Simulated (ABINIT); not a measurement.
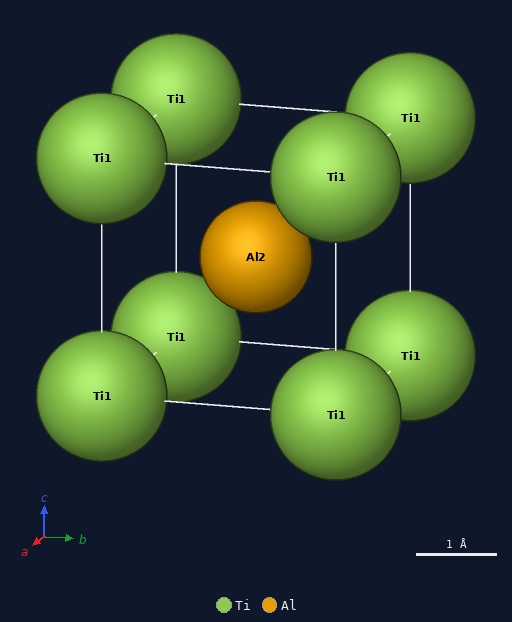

Figure 1. The structure (spheres-only view of the cell of the calculation, seen slightly off an axis; atoms are numbered from 1 in the order of the input). An atom can appear more than once, as a periodic image.

TiAl: phonon calculation (part 1 of 2)

System: TiAl (Pm-3m, 2 atoms in the cell).
Method: Kohn-Sham DFT of a periodic cell, LDA, HGH LDA, no spin polarisation (ABINIT 10.8.3).

The structure derives from a Materials Project entry. The geometry was changed: volume scaled by 0.92.

Input file:
```
# Datasets
ndtset 2

# Pseudopotentials
pp_dirpath "./"
pseudos "Ti.hgh, Al.hgh"

# Structure
acell 3*1.0
rprim
     5.8428860134     0.0000000000     0.0000000000
     0.0000000000     5.8428860134     0.0000000000
     0.0000000000     0.0000000000     5.8428860134
ntypat 2
znucl 22 13
natom 2
typat 1 2
chkprim 0
chksymtnons 0
tolsym 1.0e-6
xred
            0.0            0.0            0.0
            1/2            1/2            1/2

# Plane-wave basis
ecut 28.8

# k points
ngkpt 10 10 10
nshiftk 1
shiftk 0.0 0.0 0.0

# Exchange and correlation
ixc 7

# Bands and occupations
nband 12
occopt 3
tsmear 0.136 eV

# SCF cycle
nstep 80
diemix 0.3

# Output
prteig 0
prtebands 0
prtwf 0
prtden 0
prtpot 0

# Dataset 1: ground state
kptopt1 1
tolvrs1 1.0e-15
prtwf1 1
tolwfr1 1.0e-14
nbdbuf1 4
nline1 6

# Dataset 2: response at q = 0 to atomic displacements
rfphon2 1
rfatpol2 1 2
rfdir2 1 1 1
getwfk2 1
kptopt2 2
nqpt2 1
qpt2 0.0 0.0 0.0
tolvrs2 1.0e-5
```

File mrgddb.in:
```
merged_DDB
TiAl
2
runo_DS1_DDB
runo_DS2_DDB
```

File anaddb.abi:
```
ddb_filepath "merged_DDB"
output_file "anaddb.abo"
outdata_prefix "ana"
asr 2
chneut 0
dipdip 0
dieflag 0
enunit 0
eivec 1
nph1l 1
qph1l 0.0 0.0 0.0 1.0
```

Command:
```bash
abinit run.abi > log 2>&1
mrgddb < mrgddb.in > mrgddb.log 2>&1
anaddb anaddb.abi > anaddb.log 2>&1
```

What the program printed:
```
.Version 10.8.3 of ABINIT
 DATASET    1 : space group Pm -3 m (#221); Bravais cP (primitive cubic)
================================================================================
 Values of the parameters that define the memory need for DATASET  1.
     intxc =       0    ionmov =       0      iscf =       7    lmnmax =       6
     lnmax =       6     mgfft =      30  mpssoang =       3    mqgrid =    3001
     natom =       2  nloc_mem =       1    nspden =       1   nspinor =       1
    nsppol =       1      nsym =      48    n1xccc =       0    ntypat =       2
    occopt =       3   xclevel =       1
       mpw =        1488          nfft =       27000          nkpt =          56
================================================================================
================================================================================

 DATASET    2 : space group Pm -3 m (#221); Bravais cP (primitive cubic)
================================================================================
 Values of the parameters that define the memory need for DATASET  2 (RF).
     intxc =       0      iscf =       7    lmnmax =       6     lnmax =       6
     mgfft =      30  mpssoang =       3    mqgrid =    3001     natom =       2
  nloc_mem =       1    nspden =       1   nspinor =       1    nsppol =       1
      nsym =      48    n1xccc =       0    ntypat =       2    occopt =       3
   xclevel =       1
      nfft =       27000          nkpt =         504
================================================================================
================================================================================

--------------------------------------------------------------------------------
------------- Echo of variables that govern the present computation ------------
--------------------------------------------------------------------------------
 -outvars: echo values of preprocessed input variables --------
            acell      1.0000000000E+00  1.0000000000E+00  1.0000000000E+00 Bohr
              amu      4.78800000E+01  2.69815390E+01
          chkprim           0
      chksymtnons           0
           diemix      3.00000000E-01
             ecut      2.88000000E+01 Hartree
           getwfk1          0
           getwfk2          1
                       outvar_i_n : Printing only first  50 k-points.
              ixc           7
           jdtset        1    2
                       outvar_i_n : Printing only first  50 k-points.
           kptopt1          1
           kptopt2          2
         kptrlatt       10    0    0      0   10    0      0    0   10
          kptrlen      5.84288601E+01
            natom           2
            nband1         12
            nband2         12
           nbdbuf1          4
           nbdbuf2          2
           ndtset           2
            ngfft          30      30      30
             nkpt1         56
             nkpt2        504
            nline1          6
            nline2          4
             nqpt1          0
             nqpt2          1
            nstep          80
             nsym          48
           ntypat           2
                       prtocc : prtvol=0, do not print more k-points.
                       prtocc : prtvol=0, do not print more k-points.
           occopt           3
        optdriver1          0
        optdriver2          1
           prtden           0
        prtebands           0
           prteig           0
            prtwf1          1
            prtwf2          0
           rfphon1          0
           rfphon2          1
            rprim      5.8428860134E+00  0.0000000000E+00  0.0000000000E+00
                       0.0000000000E+00  5.8428860134E+00  0.0000000000E+00
                       0.0000000000E+00  0.0000000000E+00  5.8428860134E+00
          spgroup         221
           tolsym      1.00000000E-06
           tolvrs1     1.00000000E-15
           tolvrs2     1.00000000E-05
           tolwfr1     1.00000000E-14
           tolwfr2     0.00000000E+00
           tsmear      4.99790782E-03 Hartree
            typat      1  2
                       outvars : Printing only first  50 k-points.
           xangst      0.0000000000E+00  0.0000000000E+00  0.0000000000E+00
                       1.5459610610E+00  1.5459610610E+00  1.5459610610E+00
            xcart      0.0000000000E+00  0.0000000000E+00  0.0000000000E+00
                       2.9214430067E+00  2.9214430067E+00  2.9214430067E+00
             xred      0.0000000000E+00  0.0000000000E+00  0.0000000000E+00
                       5.0000000000E-01  5.0000000000E-01  5.0000000000E-01
            znucl       22.00000   13.00000

================================================================================

 chkinp: Checking input parameters for consistency, jdtset=   1.

 chkinp: Checking input parameters for consistency, jdtset=   2.

================================================================================
== DATASET  1 ==================================================================

--- !DatasetInfo
iteration_state: {dtset: 1, }
dimensions: {natom: 2, nkpt: 56, mband: 12, nsppol: 1, nspinor: 1, nspden: 1, mpw: 1488, }
cutoff_energies: {ecut:  28.8, pawecutdg:  -1.0, }
electrons: {nelect:   7.00000000E+00, charge:   0.00000000E+00, occopt:   3.00000000E+00, tsmear:   4.99790782E-03, }
meta: {optdriver: 0, ionmov: 0, optcell: 0, iscf: 7, paral_kgb: 0, }
...

 Exchange-correlation functional for the present dataset will be:
  LDA: Perdew-Wang 92 LSD fit to Ceperley-Alder data - ixc=7
  J.P.Perdew and Y.Wang, PRB 45, 13244 (1992)

 Real(R)+Recip(G) space primitive vectors, cartesian coordinates (Bohr,Bohr^-1):
 R(1)=  5.8428860  0.0000000  0.0000000  G(1)=  0.1711483  0.0000000  0.0000000
 R(2)=  0.0000000  5.8428860  0.0000000  G(2)=  0.0000000  0.1711483  0.0000000
 R(3)=  0.0000000  0.0000000  5.8428860  G(3)=  0.0000000  0.0000000  0.1711483
 Unit cell volume ucvol=  1.9947214E+02 bohr^3
 Angles (23,13,12)=  9.00000000E+01  9.00000000E+01  9.00000000E+01 degrees

 getcut: wavevector=  0.0000  0.0000  0.0000  ngfft=  30  30  30
         ecut(hartree)=     28.800   => boxcut(ratio)=   2.12536

--- Pseudopotential description ------------------------------------------------
- pspini: atom type   1  psp file is ./Ti.hgh
  22.00000   4.00000     10605                znucl, zion, pspdat
    3    1    2    0      2001   0.00000      pspcod,pspxc,lmax,lloc,mmax,r2well

 pspatm : COMMENT -
  the projectors are not normalized,
  so that the KB energies are not consistent with
  definition in PRB44, 8503 (1991).
  However, this does not influence the results obtained hereafter.

- pspini: atom type   2  psp file is ./Al.hgh
  13.00000   3.00000     10605                znucl, zion, pspdat
    3    1    1    0      2001   0.00000      pspcod,pspxc,lmax,lloc,mmax,r2well

 pspatm : COMMENT -
  the projectors are not normalized,
  so that the KB energies are not consistent with
  definition in PRB44, 8503 (1991).
  However, this does not influence the results obtained hereafter.

   3.26144264E+01                                ecore*ucvol(ha*bohr**3)
--------------------------------------------------------------------------------

================================================================================

--- !BeginCycle
iteration_state: {dtset: 1, }
solver: {iscf: 7, nstep: 80, nline: 6, wfoptalg: 0, }
tolerances: {tolwfr: 1.00E-14, tolvrs: 1.00E-15, }
...

     iter   Etot(hartree)      deltaE(h)  residm     vres2
 ETOT  1  -5.4683016186271    -5.468E+00 2.195E-02 5.828E+02
 ETOT  2  -5.6474970121211    -1.792E-01 1.958E-06 9.159E+01
 ETOT  3  -5.6738768548202    -2.638E-02 5.798E-04 3.734E+00
 ETOT  4  -5.6739288366041    -5.198E-05 1.059E-04 1.959E+00
 ETOT  5  -5.6746674482852    -7.386E-04 2.191E-05 1.367E-02
 ETOT  6  -5.6746591420771     8.306E-06 1.258E-06 4.038E-02
 ETOT  7  -5.6746733811411    -1.424E-05 4.791E-07 9.485E-04
 ETOT  8  -5.6746737075402    -3.264E-07 1.033E-08 1.939E-06
 ETOT  9  -5.6746737081060    -5.658E-10 2.075E-11 5.403E-08
 ETOT 10  -5.6746737081163    -1.033E-11 3.848E-13 1.176E-08
 ETOT 11  -5.6746737081206    -4.288E-12 6.456E-14 1.760E-09
 ETOT 12  -5.6746737081213    -6.626E-13 2.052E-14 2.158E-12
 ETOT 13  -5.6746737081213    -1.421E-14 9.424E-15 3.330E-13
 ETOT 14  -5.6746737081213     1.066E-14 9.664E-15 2.588E-14
 ETOT 15  -5.6746737081214    -8.615E-14 9.655E-15 2.550E-14
 ETOT 16  -5.6746737081214    -4.441E-15 9.665E-15 8.542E-16

 At SCF step   16  max residual=  9.66E-15 < tolwfr=  1.00E-14 AND vres2   =  8.54E-16 < tolvrs=  1.00E-15 =>converged.

 Cartesian components of stress tensor (hartree/bohr^3)
  sigma(1 1)=  5.81552227E-05  sigma(3 2)=  0.00000000E+00
  sigma(2 2)=  5.81552227E-05  sigma(3 1)=  0.00000000E+00
  sigma(3 3)=  5.81552227E-05  sigma(2 1)=  0.00000000E+00

--- !ResultsGS
iteration_state: {dtset: 1, }
comment   : Summary of ground state results
lattice_vectors:
- [  5.8428860,   0.0000000,   0.0000000, ]
- [  0.0000000,   5.8428860,   0.0000000, ]
- [  0.0000000,   0.0000000,   5.8428860, ]
lattice_lengths: [   5.84289,    5.84289,    5.84289, ]
lattice_angles: [ 90.000,  90.000,  90.000, ] # degrees, (23, 13, 12)
lattice_volume:   1.9947214E+02
convergence: {deltae: -4.441E-15, res2:  8.542E-16, residm:  9.665E-15, diffor: null, }
etotal    :  -5.67467371E+00
entropy   :   0.00000000E+00
fermie    :   3.16817751E-01
cartesian_stress_tensor: # hartree/bohr^3
- [  5.81552227E-05,   0.00000000E+00,   0.00000000E+00, ]
- [  0.00000000E+00,   5.81552227E-05,   0.00000000E+00, ]
- [  0.00000000E+00,   0.00000000E+00,   5.81552227E-05, ]
pressure_GPa:  -1.7110E+00
xred      :
- [  0.0000E+00,   0.0000E+00,   0.0000E+00, Ti]
- [  5.0000E-01,   5.0000E-01,   5.0000E-01, Al]
cartesian_forces: # hartree/bohr
- [ -0.00000000E+00,  -0.00000000E+00,  -0.00000000E+00, ]
- [ -0.00000000E+00,  -0.00000000E+00,  -0.00000000E+00, ]
force_length_stats: {min:   0.00000000E+00, max:   0.00000000E+00, mean:   0.00000000E+00, }
...

 Integrated electronic density in atomic spheres:
 ------------------------------------------------
 Atom  Sphere_radius  Integrated_density
    1        2.00000          1.89251092
    2        2.00000          1.00559941
================================================================================

 ----iterations are completed or convergence reached----

 Mean square residual over all n,k,spin=   13.572E-16; max=  96.649E-16
 reduced coordinates (array xred) for    2 atoms
       0.000000000000      0.000000000000      0.000000000000
       0.500000000000      0.500000000000      0.500000000000
 rms dE/dt=  0.0000E+00; max dE/dt=  0.0000E+00; dE/dt below (all hartree)
    1       0.000000000000      0.000000000000      0.000000000000
    2       0.000000000000      0.000000000000      0.000000000000

 cartesian coordinates (angstrom) at end:
    1      0.00000000000000     0.00000000000000     0.00000000000000
    2      1.54596106104878     1.54596106104878     1.54596106104878

 cartesian forces (hartree/bohr) at end:
    1     -0.00000000000000    -0.00000000000000    -0.00000000000000
    2     -0.00000000000000    -0.00000000000000    -0.00000000000000
 frms,max,avg= 0.0000000E+00 0.0000000E+00   0.000E+00  0.000E+00  0.000E+00 h/b

 cartesian forces (eV/Angstrom) at end:
    1     -0.00000000000000    -0.00000000000000    -0.00000000000000
    2     -0.00000000000000    -0.00000000000000    -0.00000000000000
 frms,max,avg= 0.0000000E+00 0.0000000E+00   0.000E+00  0.000E+00  0.000E+00 e/A
 length scales=  1.000000000000  1.000000000000  1.000000000000 bohr
              =  0.529177210544  0.529177210544  0.529177210544 angstroms
 Fermi (or HOMO) energy (hartree) =   0.31682   Average Vxc (hartree)=  -0.36954
 Eigenvalues (hartree) for nkpt=  56  k points:
 kpt#   1, nband= 12, wtk=  0.00100, kpt=  0.0000  0.0000  0.0000 (reduced coord)
  -0.04009    0.25562    0.25562    0.39808    0.39808    0.39808    0.49348    0.49348
   0.49348    0.67475    0.67475    0.78137
      occupation numbers for kpt#   1
   2.00000    1.99999    1.99999    0.00000    0.00000    0.00000    0.00000    0.00000
   0.00000    0.00000    0.00000    0.00000
 prteigrs : prtvol=0 or 1, do not print more k-points.
```
